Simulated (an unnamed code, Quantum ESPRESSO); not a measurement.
## CsI (Fm-3m): phonons by linear response: the same in the unnamed code

unnamed code; DFT LDA, scalar-relativistic, plane waves, PAW.

The same cell goes through another code, with its own cutoff. It uses its own PAW datasets, so the potentials differ. Its k mesh is centred on Γ.

File input.yaml:

```yaml
crystal:
  lattice:
    - [-3.7268248259, 0.0, 3.7268248259]
    - [0.0, 3.7268248259, 3.7268248259]
    - [-3.7268248259, 3.7268248259, 0.0]
  atoms:
    - { symbol: Cs, position: [0.0, 0.0, 0.0] }
    - { symbol: I, position: [0.5, 0.5, 0.5] }
kpoints:
  mp_grid: { grid: [4, 4, 4] }
hamiltonian:
  xc: lda
scf:
  occupations: { method: fixed }
output:
  eigenvalues: true
phonons:
  method: dfpt
  dielectric: true
  rigid_motions: translations
  qmesh: [2, 2, 2]
  temperatures: { t_max: 1000, t_step: 50 }
  qpath:
    path:
      - [[0.0, 0.0, 0.0], [0.0, 0.5, 0.5], [0.0, 0.625, 0.375]]
      - [[-0.375, 0.375, 0.0], [0.0, 0.0, 0.0], [0.0, 0.5, 0.0], [-0.25, 0.5, 0.25], [0.0, 0.5, 0.5]]
    npoints: 12
```

On the command line:

```bash
$ dft run input.yaml --threads 2 --pin off --max-ram 4096MiB --backend cpu --events-out ev --progress --plain --runs-dir out
```

**Question.** What does this run give for the infrared spectrum?

2 atoms give 3 optical modes at Γ; symmetry groups them and decides which can show, and 1 distinct line is stronger than 1 % of the strongest. The crystal has an inversion centre, so only odd (u) modes absorb infrared light.

Numbers from this step:

```yaml
gap_on_the_k_mesh: 3.834 eV
sum_rule_residual_before_enforcement: 9.37e-4 eV/Å²
miss_of_the_charge_sum_rule: 0.004639 e
estimated_error_of_the_dielectric_tensor: 0.007386
estimated_error_of_the_born_charges: 0.02084 e
mean_frequency: 53.8 cm⁻¹
debye_temperature_second_moment: 106 K
logarithmic_mean_frequency: 49.6 cm⁻¹
highest_optical_zone_centre_mode_no_lo_to_term: 71.85 cm⁻¹
lowest_optical_zone_centre_mode: 71.85 cm⁻¹
mean_high_frequency_dielectric_constant: 3.044
largest_born_charge_in_size_third_of_the_trace: 1.205 e
mean_static_dielectric_constant: 5.104
highest_mode_moved_by_the_lo_to_term: 93.04 cm⁻¹
```

Transverse modes. Infrared lines, with heights relative to the strongest:

| position (cm⁻¹) | label | IR intensity ((D/Å)²/amu), degenerate modes summed, relative |
| --- | --- | --- |
| 72 | T1u | 100 |

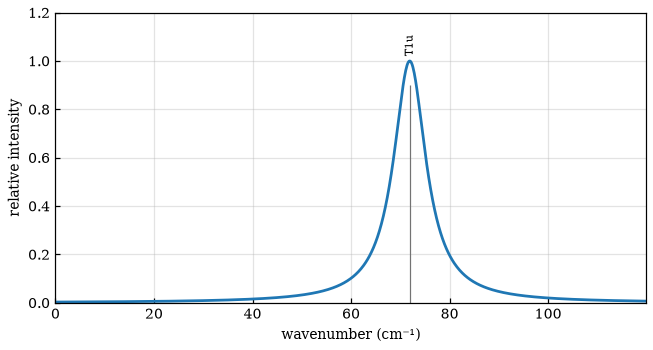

The infrared spectrum, broadened with Lorentzians of width 8 cm⁻¹; bars mark the lines.

The log warns that the force constants on this k mesh are to be taken as unconverged.

Measured cost: 21 s on 2 threads of Intel Xeon Platinum 8375C at 2.90GHz (Ice Lake), shared host (unnamed code, DFPT phonons, LDA, CsI, 2 atoms, k-mesh 4×4×4, cutoff 420 eV, q-mesh 2×2×2).

[Host names and launcher messages were left out of these logs when they were recorded.]

[Logs are printed without paths, hosts, clocks, repeated set-up lines and the standing remarks that a program may print on its own settings, such as how far it seeks lower states.]

[Hosts, paths, dates, database ids (printed as entryN), source tags and the programs' standing remarks are cut or masked in the printed files.]

[This study's Quantum ESPRESSO runs used version 7.5.]
